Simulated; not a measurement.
# GeOF (doublet): PBE, revPBE, r2SCAN, PBE0, B3LYP, wB97X-V over vertical spin and charge gaps and displaced geometries, cc-pVDZ

How well do these functionals follow the top wave-function level for GeOF (doublet) over vertical spin and charge gaps and displaced geometries?

Computed with an electronic-structure code, Gaussian basis. Level: cc-pVDZ, all electrons in the functionals.

The runs, in order: PBE, revPBE, r2SCAN, PBE0, B3LYP, wB97X-V, at charge 0, doublet; charge 0, quartet; charge 1, singlet; charge 1, triplet; displaced geometry v1; displaced geometry v2 (not every functional at every point).

25 further runs of the same task are left out: 2 for a known fault of the program, 12 that didn't finish, 11 set aside as unsound or not needed.

## (1) The system

The geometry is a PBE0/def2-TZVP stationary point (not a proven minimum). No spin-orbit coupling is included. The filled d shell of Ge may be among the frozen orbitals whatever the setting's name suggests; the logs give the count.

3 atoms, charge 0, spin multiplicity 2.

Atoms are counted from 1 here; the program's logs count them from 0.

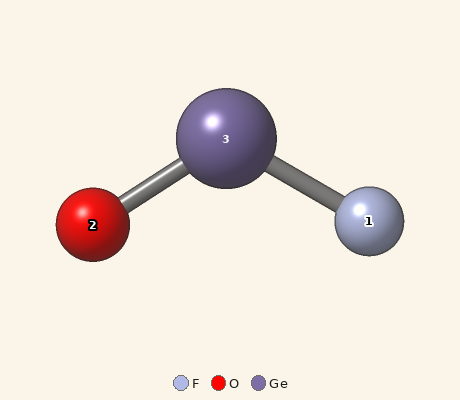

The geometry (fluorine light blue, oxygen red, germanium purple); atoms are numbered from 1 in the order of the file.

No dispersion term is added; wB97X-V holds VV10 nonlocal correlation. B3LYP takes the VWN-RPA correlation.

The geometry shown and the zero of energy belong to the point charge 0, doublet. The yardstick, UCCSD(T), and other wave-function levels (R restricted, U unrestricted, valence and pair active spaces) come from earlier runs.

## (2) PBE, charge 0, doublet

The input, in.yaml:

```yaml
crystal:
  periodic: [false, false, false]
  atoms:
    - {symbol: F, position_ang: [0.000000, 0.534894, 1.467658]}
    - {symbol: O, position_ang: [0.000000, 0.667041, -1.440265]}
    - {symbol: Ge, position_ang: [0.000000, -0.286817, -0.066627]}
basis:
  gaussian: {orbitals: cc-pVDZ}
magnetization: {spin_polarized: true, initial_magnetization: 1}
hamiltonian: {xc: {name: PBE}}
output: {orbitals: {seedname: orbitals}}
```

Command:

```sh
$ dft run in.yaml --threads 1 --pin off --events-out ev --progress --plain --max-ram 2393MiB
```

The log of the run (excerpt; [...] marks lines left out):

```text
Functional definition: PBE
  name "PBE"
  cite "Perdew, Burke & Ernzerhof, Phys. Rev. Lett. 77, 3865 (1996) doi:10.1103/PhysRevLett.77.3865"
  parent pbe
[...]
646 factors; their error is unknown
[...]
mean field -61267.73023537 eV, -2251.5475573908 hartree, gradient 2.4e-5 eV, S^2 0.753306; 4 other end points of the search recorded, 0 dependent functions left out
reference -61267.73026015 eV, -2251.5475583015 hartree; 25, 24 occupied and 30, 31 virtual orbitals, 646 factors
Total energy: -61267.73026015 eV, -2251.5475583015 hartree
```

Run time: 9 s. Hardware: 1 thread of Arm Neoverse N1, shared host.

From the report: ⟨S²⟩ of the determinant 0.753 (pure doublet: 0.75).

## (3) PBE, charge 0, quartet

Changes to in.yaml since step 2:

```diff
@@ -8,3 +8,3 @@
   gaussian: {orbitals: cc-pVDZ}
-magnetization: {spin_polarized: true, initial_magnetization: 1}
+magnetization: {spin_polarized: true, initial_magnetization: 3}
 hamiltonian: {xc: {name: PBE}}
```

Launched as before.

The log of the run (excerpt; [...] marks lines left out):

```text
Functional definition: PBE
  name "PBE"
  cite "Perdew, Burke & Ernzerhof, Phys. Rev. Lett. 77, 3865 (1996) doi:10.1103/PhysRevLett.77.3865"
  parent pbe
[...]
646 factors; their error is unknown
[...]
mean field -61263.46661759 eV, -2251.3908723274 hartree, gradient 2.2e-6 eV, S^2 3.753004; 6 other end points of the search recorded, 0 dependent functions left out
reference -61263.46664520 eV, -2251.3908733421 hartree; 26, 23 occupied and 29, 32 virtual orbitals, 646 factors
Total energy: -61263.46664520 eV, -2251.3908733421 hartree
```

Run time: 15 s. Hardware: 1 thread of Arm Neoverse N1, shared host.

From the report: ⟨S²⟩ of the determinant 3.753 (pure quartet: 3.75).

From charge 0, doublet: +4.264 eV.

## (4) PBE, charge 1, singlet

Changes to in.yaml since step 3:

```diff
@@ -8,3 +8,4 @@
   gaussian: {orbitals: cc-pVDZ}
-magnetization: {spin_polarized: true, initial_magnetization: 3}
+total_charge: 1
+magnetization: {spin_polarized: true, initial_magnetization: 0}
 hamiltonian: {xc: {name: PBE}}
```

Launched as before.

The log of the run (excerpt; [...] marks lines left out):

```text
Functional definition: PBE
  name "PBE"
  cite "Perdew, Burke & Ernzerhof, Phys. Rev. Lett. 77, 3865 (1996) doi:10.1103/PhysRevLett.77.3865"
  parent pbe
[...]
646 factors; their error is unknown
[...]
mean field -61256.91093861 eV, -2251.1499555685 hartree, gradient 2.0e-5 eV, S^2 0.397926; 11 other end points of the search recorded, 0 dependent functions left out
reference -61256.91096278 eV, -2251.1499564566 hartree; 24, 24 occupied and 31, 31 virtual orbitals, 646 factors
Total energy: -61256.91096278 eV, -2251.1499564566 hartree
```

Run time: 19 s. Hardware: 1 thread of Arm Neoverse N1, shared host.

From the report: ⟨S²⟩ of the determinant 0.398 (pure singlet: 0.00).

From charge 0, doublet: +10.819 eV.

## (5) PBE, charge 1, triplet

Changes to in.yaml since step 4:

```diff
@@ -9,3 +9,3 @@
 total_charge: 1
-magnetization: {spin_polarized: true, initial_magnetization: 0}
+magnetization: {spin_polarized: true, initial_magnetization: 2}
 hamiltonian: {xc: {name: PBE}}
```

Same command.

The log of the run (excerpt; [...] marks lines left out):

```text
Functional definition: PBE
  name "PBE"
  cite "Perdew, Burke & Ernzerhof, Phys. Rev. Lett. 77, 3865 (1996) doi:10.1103/PhysRevLett.77.3865"
  parent pbe
[...]
646 factors; their error is unknown
[...]
mean field -61256.41899065 eV, -2251.1318768144 hartree, gradient 1.1e-5 eV, S^2 2.004515; 5 other end points of the search recorded, 0 dependent functions left out
reference -61256.41901442 eV, -2251.1318776879 hartree; 25, 23 occupied and 30, 32 virtual orbitals, 646 factors
Total energy: -61256.41901442 eV, -2251.1318776879 hartree
```

Run time: 8.5 s. Hardware: 1 thread of Arm Neoverse N1, shared host.

From the report: ⟨S²⟩ of the determinant 2.005 (pure triplet: 2.00).

From charge 0, doublet: +11.311 eV.

## (6) PBE, displaced geometry v1

The input, in.yaml:

```yaml
crystal:
  periodic: [false, false, false]
  atoms:
    - {symbol: F, position_ang: [-0.031683, 0.508162, 1.505600]}
    - {symbol: O, position_ang: [-0.032516, 0.624166, -1.413476]}
    - {symbol: Ge, position_ang: [0.015448, -0.270382, -0.082451]}
basis:
  gaussian: {orbitals: cc-pVDZ}
magnetization: {spin_polarized: true, initial_magnetization: 1}
hamiltonian: {xc: {name: PBE}}
output: {orbitals: {seedname: orbitals}}
```

Same command.

The log of the run (excerpt; [...] marks lines left out):

```text
Functional definition: PBE
  name "PBE"
  cite "Perdew, Burke & Ernzerhof, Phys. Rev. Lett. 77, 3865 (1996) doi:10.1103/PhysRevLett.77.3865"
  parent pbe
[...]
646 factors; their error is unknown
[...]
mean field -61267.60392569 eV, -2251.5429155957 hartree, gradient 6.1e-5 eV, S^2 0.752604; 1 other end points of the search recorded, 0 dependent functions left out
reference -61267.60395075 eV, -2251.5429165164 hartree; 25, 24 occupied and 30, 31 virtual orbitals, 646 factors
Total energy: -61267.60395075 eV, -2251.5429165164 hartree
```

Wall time 3.7 s (1 thread of Arm Neoverse N1, shared host).

From the report: ⟨S²⟩ of the determinant 0.753 (pure doublet: 0.75).

From charge 0, doublet: +0.126 eV.

## (7) PBE, displaced geometry v2

The input, in.yaml:

```yaml
crystal:
  periodic: [false, false, false]
  atoms:
    - {symbol: F, position_ang: [0.084066, 0.549880, 1.463631]}
    - {symbol: O, position_ang: [-0.080809, 0.690400, -1.432698]}
    - {symbol: Ge, position_ang: [-0.004188, -0.295881, -0.067240]}
basis:
  gaussian: {orbitals: cc-pVDZ}
magnetization: {spin_polarized: true, initial_magnetization: 1}
hamiltonian: {xc: {name: PBE}}
output: {orbitals: {seedname: orbitals}}
```

Launched as before.

The log of the run (excerpt; [...] marks lines left out):

```text
Functional definition: PBE
  name "PBE"
  cite "Perdew, Burke & Ernzerhof, Phys. Rev. Lett. 77, 3865 (1996) doi:10.1103/PhysRevLett.77.3865"
  parent pbe
[...]
646 factors; their error is unknown
[...]
mean field -61267.74759931 eV, -2251.5481955039 hartree, gradient 2.5e-5 eV, S^2 0.753571; 4 other end points of the search recorded, 0 dependent functions left out
reference -61267.74762403 eV, -2251.5481964123 hartree; 25, 24 occupied and 30, 31 virtual orbitals, 646 factors
Total energy: -61267.74762403 eV, -2251.5481964123 hartree
```

It took 8.5 s on 1 thread of Arm Neoverse N1, shared host.

From the report: ⟨S²⟩ of the determinant 0.754 (pure doublet: 0.75).

From charge 0, doublet: -0.017 eV.

## (8) revPBE, charge 0, doublet

The input, in.yaml:

```yaml
crystal:
  periodic: [false, false, false]
  atoms:
    - {symbol: F, position_ang: [0.000000, 0.534894, 1.467658]}
    - {symbol: O, position_ang: [0.000000, 0.667041, -1.440265]}
    - {symbol: Ge, position_ang: [0.000000, -0.286817, -0.066627]}
basis:
  gaussian: {orbitals: cc-pVDZ}
magnetization: {spin_polarized: true, initial_magnetization: 1}
hamiltonian: {xc: {name: revPBE}}
```

Same command.

The log of the run (excerpt; [...] marks lines left out):

```text
Functional definition: revPBE
  name "revPBE"
  cite "Zhang & Yang, Phys. Rev. Lett. 80, 890 (1998) doi:10.1103/PhysRevLett.80.890"
  cite "Perdew, Burke & Ernzerhof, Phys. Rev. Lett. 77, 3865 (1996) doi:10.1103/PhysRevLett.77.3865"
[...]
646 factors; their error is unknown
[...]
mean field -61274.99189803 eV, -2251.8144185713 hartree, gradient 3.4e-6 eV, S^2 0.753756; 4 other end points of the search recorded, 0 dependent functions left out
reference -61274.99192886 eV, -2251.8144197042 hartree; 25, 24 occupied and 30, 31 virtual orbitals, 646 factors
Total energy: -61274.99192886 eV, -2251.8144197042 hartree
```

Wall time 8 s (1 thread of Arm Neoverse N1, shared host).

From the report: ⟨S²⟩ of the determinant 0.754 (pure doublet: 0.75).

## (9) revPBE, displaced geometry v1

The input, in.yaml:

```yaml
crystal:
  periodic: [false, false, false]
  atoms:
    - {symbol: F, position_ang: [-0.031683, 0.508162, 1.505600]}
    - {symbol: O, position_ang: [-0.032516, 0.624166, -1.413476]}
    - {symbol: Ge, position_ang: [0.015448, -0.270382, -0.082451]}
basis:
  gaussian: {orbitals: cc-pVDZ}
magnetization: {spin_polarized: true, initial_magnetization: 1}
hamiltonian: {xc: {name: revPBE}}
```

Same command.

The log of the run (excerpt; [...] marks lines left out):

```text
Functional definition: revPBE
  name "revPBE"
  cite "Zhang & Yang, Phys. Rev. Lett. 80, 890 (1998) doi:10.1103/PhysRevLett.80.890"
  cite "Perdew, Burke & Ernzerhof, Phys. Rev. Lett. 77, 3865 (1996) doi:10.1103/PhysRevLett.77.3865"
[...]
646 factors; their error is unknown
[...]
mean field -61274.85602409 eV, -2251.8094252961 hartree, gradient 5.2e-5 eV, S^2 0.752983; 1 other end points of the search recorded, 0 dependent functions left out
reference -61274.85605527 eV, -2251.8094264419 hartree; 25, 24 occupied and 30, 31 virtual orbitals, 646 factors
Total energy: -61274.85605527 eV, -2251.8094264419 hartree
```

Wall time 3.7 s (1 thread of Arm Neoverse N1, shared host).

From the report: ⟨S²⟩ of the determinant 0.753 (pure doublet: 0.75).

From charge 0, doublet: +0.136 eV.

## (10) r2SCAN, charge 0, doublet

The input, in.yaml:

```yaml
crystal:
  periodic: [false, false, false]
  atoms:
    - {symbol: F, position_ang: [0.000000, 0.534894, 1.467658]}
    - {symbol: O, position_ang: [0.000000, 0.667041, -1.440265]}
    - {symbol: Ge, position_ang: [0.000000, -0.286817, -0.066627]}
basis:
  gaussian: {orbitals: cc-pVDZ}
magnetization: {spin_polarized: true, initial_magnetization: 1}
hamiltonian: {xc: {name: r2SCAN}}
```

Launched as before.

The log of the run (excerpt; [...] marks lines left out):

```text
Functional definition: r2SCAN
  name "r2SCAN"
  cite "Furness, Kaplan, Ning, Perdew & Sun, J. Phys. Chem. Lett. 11, 8208 (2020) doi:10.1021/acs.jpclett.0c02405"
  cite "Furness, Kaplan, Ning, Perdew & Sun, J. Phys. Chem. Lett. 11, 9248 (2020) doi:10.1021/acs.jpclett.0c03077"
  parent r2scan
[...]
646 factors; their error is unknown
[...]
mean field -61278.37015060 eV, -2251.9385670634 hartree, gradient 5.3e-5 eV, S^2 0.759843; 2 other end points of the search recorded, 0 dependent functions left out
reference -61278.37015897 eV, -2251.9385673711 hartree; 25, 24 occupied and 30, 31 virtual orbitals, 646 factors
Total energy: -61278.37015897 eV, -2251.9385673711 hartree
```

It took 9 s on 1 thread of Arm Neoverse N1, shared host.

From the report: ⟨S²⟩ of the determinant 0.760 (pure doublet: 0.75).

## (11) r2SCAN, charge 0, quartet

Changes to in.yaml since step 10:

```diff
@@ -8,3 +8,3 @@
   gaussian: {orbitals: cc-pVDZ}
-magnetization: {spin_polarized: true, initial_magnetization: 1}
+magnetization: {spin_polarized: true, initial_magnetization: 3}
 hamiltonian: {xc: {name: r2SCAN}}
```

The command is unchanged.

The log of the run (excerpt; [...] marks lines left out):

```text
Functional definition: r2SCAN
  name "r2SCAN"
  cite "Furness, Kaplan, Ning, Perdew & Sun, J. Phys. Chem. Lett. 11, 8208 (2020) doi:10.1021/acs.jpclett.0c02405"
  cite "Furness, Kaplan, Ning, Perdew & Sun, J. Phys. Chem. Lett. 11, 9248 (2020) doi:10.1021/acs.jpclett.0c03077"
  parent r2scan
[...]
646 factors; their error is unknown
[...]
mean field -61274.48278266 eV, -2251.7957089264 hartree, gradient 4.8e-6 eV, S^2 3.756689; 4 other end points of the search recorded, 0 dependent functions left out
reference -61274.48279203 eV, -2251.7957092709 hartree; 26, 23 occupied and 29, 32 virtual orbitals, 646 factors
Total energy: -61274.48279203 eV, -2251.7957092709 hartree
```

It took 32 s on 1 thread of Arm Neoverse N1, shared host.

From the report: ⟨S²⟩ of the determinant 3.757 (pure quartet: 3.75).

From charge 0, doublet: +3.887 eV.

## (12) r2SCAN, charge 1, singlet

Changes to in.yaml since step 11:

```diff
@@ -8,3 +8,4 @@
   gaussian: {orbitals: cc-pVDZ}
-magnetization: {spin_polarized: true, initial_magnetization: 3}
+total_charge: 1
+magnetization: {spin_polarized: true, initial_magnetization: 0}
 hamiltonian: {xc: {name: r2SCAN}}
```

Launched as before.

The log of the run (excerpt; [...] marks lines left out):

```text
Functional definition: r2SCAN
  name "r2SCAN"
  cite "Furness, Kaplan, Ning, Perdew & Sun, J. Phys. Chem. Lett. 11, 8208 (2020) doi:10.1021/acs.jpclett.0c02405"
  cite "Furness, Kaplan, Ning, Perdew & Sun, J. Phys. Chem. Lett. 11, 9248 (2020) doi:10.1021/acs.jpclett.0c03077"
  parent r2scan
[...]
646 factors; their error is unknown
[...]
mean field -61267.37599697 eV, -2251.5345393696 hartree, gradient 2.2e-5 eV, S^2 0.658243; 8 other end points of the search recorded, 0 dependent functions left out
reference -61267.37600540 eV, -2251.5345396793 hartree; 24, 24 occupied and 31, 31 virtual orbitals, 646 factors
Total energy: -61267.37600540 eV, -2251.5345396793 hartree
```

It took 32 s on 1 thread of Arm Neoverse N1, shared host.

From the report: ⟨S²⟩ of the determinant 0.658 (pure singlet: 0.00). The determinant is far from a pure spin state, so its energy mixes those of several spin states (harmless only where they are near-degenerate, as at dissociation).

From charge 0, doublet: +10.994 eV.

## (13) r2SCAN, charge 1, triplet

Changes to in.yaml since step 12:

```diff
@@ -9,3 +9,4 @@
 total_charge: 1
-magnetization: {spin_polarized: true, initial_magnetization: 0}
+magnetization: {spin_polarized: true, initial_magnetization: 2}
 hamiltonian: {xc: {name: r2SCAN}}
+output: {forces: true}
```

Same command.

The log of the run:

```text
Functional definition: r2SCAN
  name "r2SCAN"
  cite "Furness, Kaplan, Ning, Perdew & Sun, J. Phys. Chem. Lett. 11, 8208 (2020) doi:10.1021/acs.jpclett.0c02405"
  cite "Furness, Kaplan, Ning, Perdew & Sun, J. Phys. Chem. Lett. 11, 9248 (2020) doi:10.1021/acs.jpclett.0c03077"
  parent r2scan
  parameter k0 = 0.174
  parameter k1 = 0.065
  parameter a1 = 4.9479
  exchange = r2scan_x(k0 = k0, k1 = k1, a1 = a1)
  correlation = r2scan_c
646 factors; their error is unknown
mean field evaluation 1: about -61252.0943 eV, gradient 6.3e1 eV
mean field evaluation 2: about -61088.9862 eV, gradient 1.8e2 eV
mean field evaluation 4: about -61262.8355 eV, gradient 3.1e1 eV
mean field evaluation 8: about -61267.1250 eV, gradient 8.5e-2 eV
mean field evaluation 16: about -61267.1067 eV, gradient 2.4e-4 eV
mean field -61267.10670046 eV, -2251.5246429056 hartree, gradient 1.2e-5 eV, S^2 2.009404; 1 other end points of the search recorded, 0 dependent functions left out
the calculation of the forces begins
reference -61267.10670868 eV, -2251.5246432075 hartree; 25, 23 occupied and 30, 32 virtual orbitals, 646 factors
Total energy: -61267.10670868 eV, -2251.5246432075 hartree
Atom 0 at     0.000000     0.534894     1.467658 Å, force    -0.000000    -0.131442    -0.732850 eV/Å
Atom 1 at     0.000000     0.667041    -1.440265 Å, force     0.000000     2.684884    -3.446569 eV/Å
Atom 2 at     0.000000    -0.286817    -0.066627 Å, force     0.000000    -2.553442     4.179419 eV/Å
Dipole moment:     0.000000    -0.430131    -0.263051 e Å
```

Run time: 16 s. Hardware: 1 thread of Arm Neoverse N1, shared host.

From the report: ⟨S²⟩ of the determinant 2.009 (pure triplet: 2.00).

From charge 0, doublet: +11.263 eV.

(Continued in part 2 of 3.)
